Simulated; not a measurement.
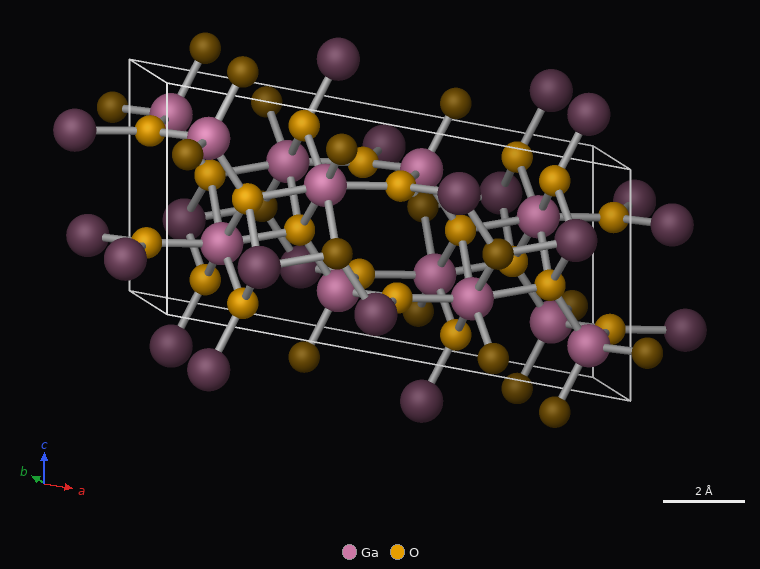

**Figure 1.** The input geometry (ball-and-stick view of the cell 2 times as large as that of the calculation, set on its symmetry axes, seen slightly off an axis; neighbours outside the cell are drawn fainter).

## Run report: Ga2O3, single-point calculation

The run: single-point calculation of Ga2O3 (C2/m, 10 atoms in the cell). Method and program: DFT PBE, scalar-relativistic, plane waves, PAW, no spin polarisation.

The structure derives from a Materials Project entry. It belongs to a series of runs on one base structure; here: band edges sought over the zone.

**Input file**
```yaml
crystal:
  lattice:
    - [6.2270969513, -1.5416465346, 0.006223738]
    - [6.2270969513, 1.5416465346, 0.006223738]
    - [-1.3979837194, 0.0, 5.7089372632]
  atoms:
    - { symbol: Ga, position: [0.3414969627, 0.3414969627, 0.6858233482] }
    - { symbol: Ga, position: [0.6585030373, 0.6585030373, 0.3141766518] }
    - { symbol: Ga, position: [0.910073698, 0.910073698, 0.2052722654] }
    - { symbol: Ga, position: [0.089926302, 0.089926302, 0.7947277346] }
    - { symbol: O, position: [0.5039752961, 0.5039752961, 0.7433114553] }
    - { symbol: O, position: [0.4960247039, 0.4960247039, 0.2566885447] }
    - { symbol: O, position: [0.8263047161, 0.8263047161, 0.4356657556] }
    - { symbol: O, position: [0.1736952839, 0.1736952839, 0.5643342444] }
    - { symbol: O, position: [0.1635091309, 0.1635091309, 0.1092019206] }
    - { symbol: O, position: [0.8364908691, 0.8364908691, 0.8907980794] }
basis:
  ecutwfc: 420
  xc_grid: 2
kpoints:
  mp_grid: { grid: [10, 10, 6] }
  band_path: { path: [VBM, CBM], npoints: 2 }
hamiltonian:
  xc: pbe
scf:
  occupations: { method: gaussian, width: 0.01 }
output:
  forces: true
  stress: true
  eigenvalues: true
```

Machine: 4 threads of Intel Xeon @ 2.70GHz, 189 GiB of memory available, shared host.

Launch command:
```bash
dft run input.yaml --threads 4 --pin off --max-ram 8192MiB --backend cpu --events-out ev --progress --plain --runs-dir out
```

**What the program printed**
```
basis.fft_grid_basis auto: the FFT boxes are laid along the combinations [[1, -1, 0], [0, 1, 0], [0, 0, 1]] of the cell's own vectors, 3.083, 6.415 and 5.878 Å long. The dense box has 24×45×40 points. Along the cell's own vectors, as sized, it would have 45×45×40, 1.88 times as many. Of the 4 symmetry operations that the crystal satisfies within crystal.symmetry.tolerance (time reversal apart; of a slab, those that keep its plane) the dense box along the cell's own vectors carries 4, and the one as laid loses 2 of those. basis.fft_grid_basis: typed keeps the cell's own vectors: state it where this run's energies or levels are differenced outside the engine with another run's, or held beside a run that keeps those vectors.
Engine: dft, x86_64-unknown-linux-gnu
Pseudopotentials: kind: paw
Pseudopotential: Ga, paw, valence charge 13, recommended cutoff 420 eV (normal), Ga.paw
Pseudopotential: O, paw, valence charge 6, recommended cutoff 420 eV (normal), O.paw
Functional definition: PBE
  parameter kappa = 0.804
  parameter beta = 0.06672455060314922
  exchange = pbe_x(kappa = kappa, mu = beta*pi^2/3)
  correlation = pbe_c(beta = beta)
Crystal: 10 atoms, lattice volume = 109.638 Å³
Basis set: ecut = 420 eV, 2141 PW (Γ), FFT grids on a1−a2, a2, a3, exchange–correlation on 48×90×80 points (8 copies of the dense FFT grid, shifted against one another)
Bands: 54, of which v1, the nominal top of the filled ones, is band 44 counted from 1 (43 counted from 0)
Symmetry: 4 space group operations
Space group: C2/m (ITA 12), of the structure as read, at distance tolerance 4.8e-5 Å
k-points: 172 of 600
Non-local potential: Ga, projectors of the file, l = 0: 2, l = 1: 2, l = 2: 3, l = 3: 1
Non-local potential: O, projectors of the file, l = 0: 2, l = 1: 2, l = 2: 1
PAW form: soft (Blöchl's): semilocal exchange-correlation on the pseudo side does not see the compensation charge
PAW one-centre angular grid: Ga, 590 points (default); XC on 64 Gauss nodes
PAW one-centre angular grid: O, 110 points (default); XC on 64 Gauss nodes
Initial density: superposition of atomic densities (neutral atoms: chi_scale 0, normalization atom), corrected by the library's trained network
Initial wavefunctions: pseudopotential atomic-orbital guess
Functional: x = pbe(κ = 0.804, μ = 0.2195149727645171), c = pbe(β = 0.06672455060314922)
SCF iter   1: F=—  HF=-18540.117302 eV  |F-HF|=—  |Δ(HF+E_count)|=         —  Δρ=1.13e-3  dr2=4.82e-4  ethr=1.77e-3  ⟨swp⟩=6.1  Hψ=33849  notcnv=0  defer=11
preconditioner: auto → Resta (q_TF=auto, 2.630 Å⁻¹)  ε∞=4.6  [insulator: Δε(μ)=2.012 eV  Ē_g=17.432 eV  σ=0.010 eV  W_gap=1.00  n_scr=34 (ndim 8)  ℏωp=33.3 eV  f_vac=0.020  D(μ)=0.00/eV (n_scr^D=0)  ε∞_Penn≈4.6]
SCF iter   2: F=—  HF=-18540.118558 eV  |F-HF|=—  |Δ(HF+E_count)|=   1.26e-3  Δρ=6.02e-4  dr2=1.57e-4  ethr=5.48e-7  ⟨swp⟩=2.7  Hψ=19814  notcnv=0  defer=710
SCF iter   3: F=—  HF=-18540.118997 eV  |F-HF|=—  |Δ(HF+E_count)|=   4.39e-4  Δρ=2.15e-4  dr2=3.88e-5  ethr=1.78e-7  ⟨swp⟩=2.0  Hψ=17155  notcnv=0  defer=710
SCF iter   4: F=—  HF=-18540.119128 eV  |F-HF|=—  |Δ(HF+E_count)|=   1.31e-4  Δρ=6.12e-5  dr2=3.76e-6  ethr=4.40e-8  ⟨swp⟩=2.0  Hψ=15705  notcnv=0  defer=710
SCF iter   5: F=—  HF=-18540.119131 eV  |F-HF|=—  |Δ(HF+E_count)|=   2.32e-6  Δρ=2.55e-5  dr2=8.11e-7  ethr=4.27e-9  ⟨swp⟩=2.0  Hψ=11620  notcnv=0  defer=710
SCF iter   6: F=—  HF=-18540.119131 eV  |F-HF|=—  |Δ(HF+E_count)|=   4.80e-7  Δρ=1.62e-5  dr2=2.05e-7  ethr=9.22e-10  ⟨swp⟩=2.0  Hψ=16146  notcnv=0  defer=710
SCF iter   7: F=-18540.119131 eV  HF=-18540.119131 eV  |F-HF|=9.04e-9  |Δ(HF+E_count)|=   2.72e-9  Δρ=3.98e-6  dr2=1.11e-8  ethr=1.14e-10  ⟨swp⟩=8.9  Hψ=38531  notcnv=0
SCF 1 converged in 7 iterations: F = -18540.119131 eV  dr2 = 1.11e-8
  greatest PAW one-centre occupation: 0.998 electrons in one spin orbital (limit 2), on the Ga atom at site 1 (counted from 0), in its partial waves of l = 2
NSCF: frozen V_eff on 68 k-points
NSCF: frozen V_eff on 68 k-points
NSCF: frozen V_eff on 68 k-points
NSCF: frozen V_eff on 68 k-points
NSCF: frozen V_eff on 68 k-points
NSCF: frozen V_eff on 53 k-points
NSCF: frozen V_eff on 5 k-points
NSCF: frozen V_eff on 27 k-points
NSCF: frozen V_eff on 19 k-points
NSCF: frozen V_eff on 14 k-points
NSCF: frozen V_eff on 19 k-points
NSCF: frozen V_eff on 20 k-points
NSCF: frozen V_eff on 4 k-points
NSCF: frozen V_eff on 3 k-points
SCF converged after 7 iterations
Free energy (F): -18540.119131 eV
Harris-Foulkes:  -18540.119131 eV  (|F-HF|=9.04e-9)
Internal energy: -18540.119131 eV  (E = F + TS)
E sigma→0 (E₀):  -18540.119131 eV
Fermi energy:    8.565002 eV
--- Per-component energies (eV) ---
  E_band       = -146.320151
  E_kinetic    = 1514.175325
  E_local      = -9271.239988  (includes V_loc(G=0)·N_el)
  E_nonlocal   = 2020.200843
  E_hartree    = 4150.810995
  E_xc         = -710.598007
  E_vxc        = -787.666514  (∫ρ·V_xc dr)
  E_paw        = -8942.041797  (= ΣΔE_a)
  E_vpaw       = -1923.427932  (= ΣTr[D̂ρ^β])
  E_aug_tail   = 0.014301  (compensation charges beyond the density's cutoff)
  E_ewald      = -7301.440804
  E_smearing   = -0.000000  (= −TS)
  E_closure    = -0.000000  (closes the sum)
  Σ components = -18540.119131   (vs F -18540.119131, Δ=0.00e0)
--- Forces (eV/Å), atoms counted from 1 ---
  atom   1  Ga     0.00082904    -0.00000000     0.00098562
  atom   2  Ga    -0.00082904     0.00000000    -0.00098562
  atom   3  Ga     0.00154491    -0.00000000     0.00016437
  atom   4  Ga    -0.00154491     0.00000000    -0.00016437
  atom   5  O      0.00080940    -0.00000000     0.00010624
  atom   6  O     -0.00080940     0.00000000    -0.00010624
  atom   7  O     -0.00043792    -0.00000000    -0.00052731
  atom   8  O      0.00043792     0.00000000     0.00052731
  atom   9  O      0.00025016    -0.00000000     0.00006357
  atom  10  O     -0.00025016     0.00000000    -0.00006357
  max |Σ_I F_I| component: 2.30e-19 eV/Å
--- Stress (GPa, compression-positive) ---
        0.021394       0.000000      -0.000580
        0.000000       0.019097      -0.000000
       -0.000583      -0.000000       0.013980
  P = ⅓ Tr σ = 0.0182 GPa (0.182 kbar)
--- Band table (eV; the first three rows and the last of 172) ---
  k-point 0: bands = ["-11.0494", "-10.0014", "-9.9727", "-9.8698", "-9.4255", "-9.4235", "-5.4229", "-5.3943", "-5.3896", "-5.3322", "-5.2423", "-5.2420", "-5.2267", "-5.2261", "-5.1669", "-5.0611", "-5.0490", "-5.0457", "-5.0275", "-5.0132", "-5.0065", "-4.9693", "-4.9580", "-4.8425", "-4.7147", "-4.6451", "0.7458", "1.7811", "2.8639", "3.5613", "4.1807", "4.9775", "5.1097", "5.4225", "5.6418", "5.6991", "5.9657", "6.0136", "6.5847", "6.8621", "6.9026", "7.0932", "7.2733", "7.5382", "9.5708", "12.9338", "13.8526", "14.0266", "15.1165", "15.9732", "16.5573", "16.7760", "18.5476", "19.5822"]
  k-point 1: bands = ["-11.0028", "-10.0901", "-9.9818", "-9.8231", "-9.4681", "-9.3926", "-5.4160", "-5.3952", "-5.3903", "-5.3314", "-5.2813", "-5.2359", "-5.2353", "-5.2176", "-5.1650", "-5.0634", "-5.0574", "-5.0534", "-5.0398", "-5.0190", "-5.0055", "-4.9582", "-4.9570", "-4.8240", "-4.7731", "-4.5503", "0.8619", "1.9206", "2.7310", "3.5807", "4.2315", "4.9784", "5.2126", "5.3706", "5.5873", "5.6351", "5.8805", "5.9714", "6.4611", "6.9102", "6.9189", "6.9243", "7.2380", "7.3206", "10.0688", "13.0610", "13.7014", "14.1219", "14.9618", "16.1015", "16.3485", "16.9642", "18.7881", "19.6088"]
  k-point 2: bands = ["-10.8818", "-10.2690", "-9.9935", "-9.7551", "-9.5010", "-9.3901", "-5.3989", "-5.3967", "-5.3920", "-5.3365", "-5.3265", "-5.2733", "-5.2217", "-5.1976", "-5.1655", "-5.0752", "-5.0716", "-5.0671", "-5.0539", "-5.0221", "-5.0040", "-4.9556", "-4.9379", "-4.8261", "-4.7913", "-4.4440", "1.1949", "2.1215", "2.5343", "3.5315", "4.3808", "5.0050", "5.0395", "5.4024", "5.5076", "5.6342", "5.7210", "6.0133", "6.2208", "6.4373", "6.9239", "6.9983", "7.0430", "7.2800", "11.0209", "12.8641", "13.6753", "14.2715", "14.9723", "15.5473", "16.8621", "17.1149", "19.0178", "19.1917"]
  k-point 171: bands = ["-10.6690", "-10.3050", "-10.1465", "-9.8388", "-9.5523", "-9.3366", "-5.4071", "-5.4013", "-5.4003", "-5.3804", "-5.3282", "-5.3254", "-5.2227", "-5.2073", "-5.1821", "-5.1681", "-5.0846", "-5.0832", "-5.0620", "-5.0554", "-5.0016", "-4.9789", "-4.9534", "-4.9015", "-4.4255", "-4.2804", "2.0232", "2.2719", "2.4604", "2.9646", "4.0806", "4.5391", "4.7621", "4.9929", "5.2052", "5.4963", "5.7682", "6.3479", "6.6424", "6.8551", "6.9233", "6.9244", "6.9753", "7.5489", "12.3172", "12.5425", "13.3831", "13.6661", "14.3739", "15.0210", "17.0655", "17.4433", "18.9549", "19.3038"]
```

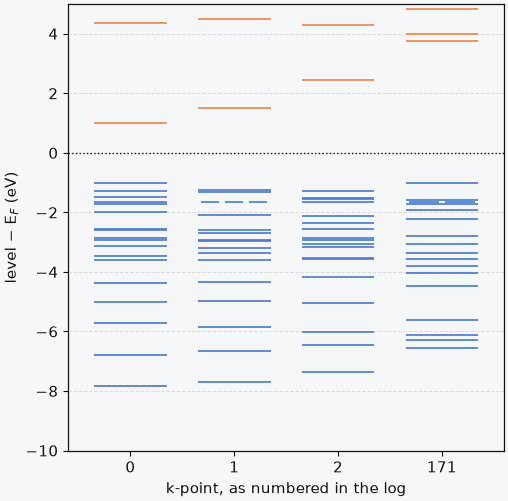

**Figure 2.** Kohn–Sham levels near the Fermi level (dotted) at the few k-points that the log prints; levels within 0.02 eV of each other stand side by side. Among these points the highest filled and lowest empty levels are 2.02 eV apart, which is the gap on the mesh.

**Summary**

```csv
quantity,value
outcome,converged
space group (tolerance 0.01 Å),C2/m (12)
electrons treated,88
free energy,−18540.1191 eV
Fermi energy,8.565 eV
gap on the k-point mesh,2.01 eV
gap on the band path,2.01 eV
pressure,0.02 GPa
largest force (length of the vector),0.002 eV/Å
wall time,41 s (CPU time 2.5 min)
peak memory,0.97 GiB
```
